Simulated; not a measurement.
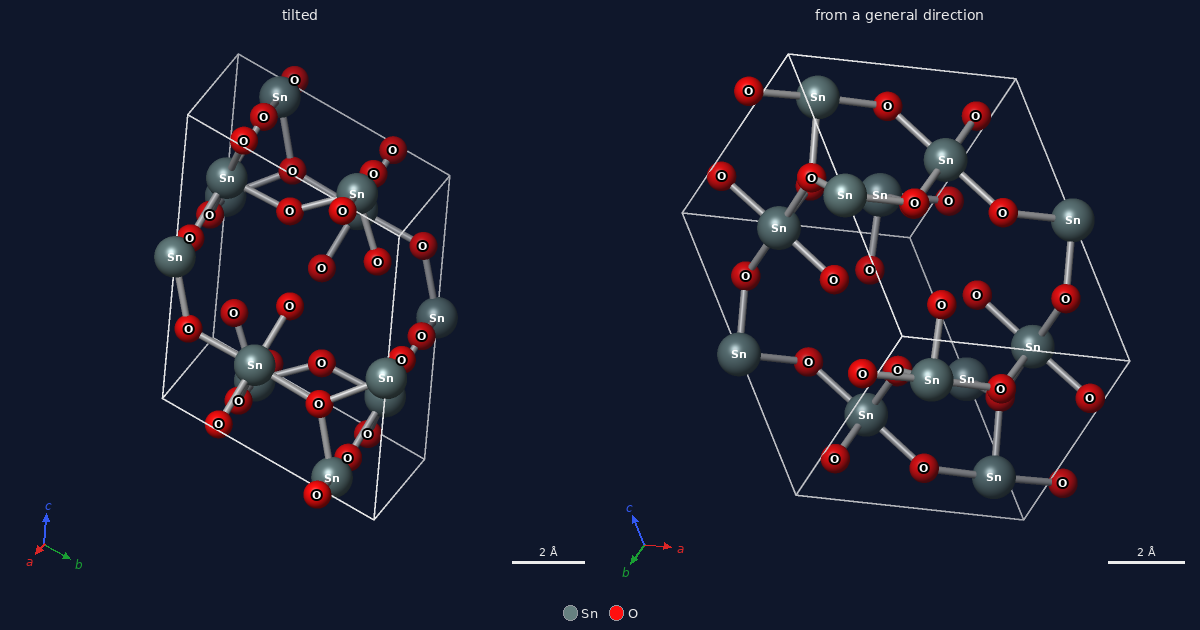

Drawn in the ball-and-stick manner and seen slightly off an axis and from a general direction. Atoms at the boundary of the supercell (the box) are drawn once for each face, edge or corner they touch. The host is SnO$_{2}$, in a cell of 24 sites, and the cell carries a charge of -2.

### Name the defect and give its surroundings.

A tin vacancy. Around the empty site lie six O at about 2.1 to 2.2 Å.

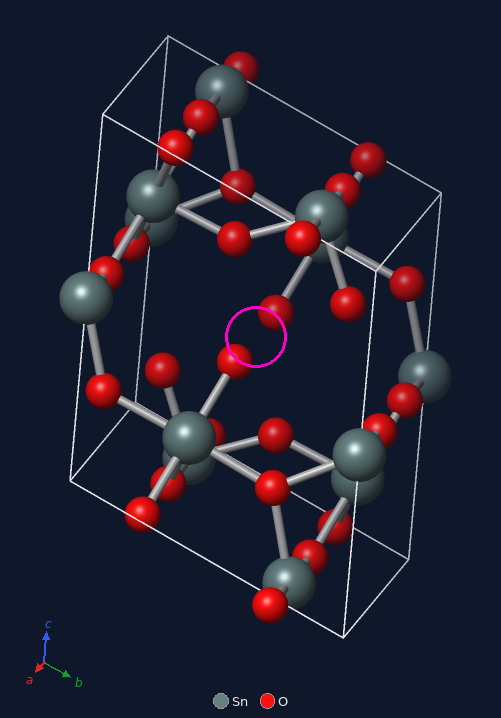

The same cell with a ring at the defect's site.

The atoms were relaxed in the host's cell with DFT PBE, scalar-relativistic, plane waves, PAW.

Timing: the PBE relaxation behind this (23 atoms in its input) needed 1.9 min of wall time on 4 threads of Arm Neoverse V1, with a peak memory of 1.1 GiB. The machine was shared with other jobs. The program was a development build.
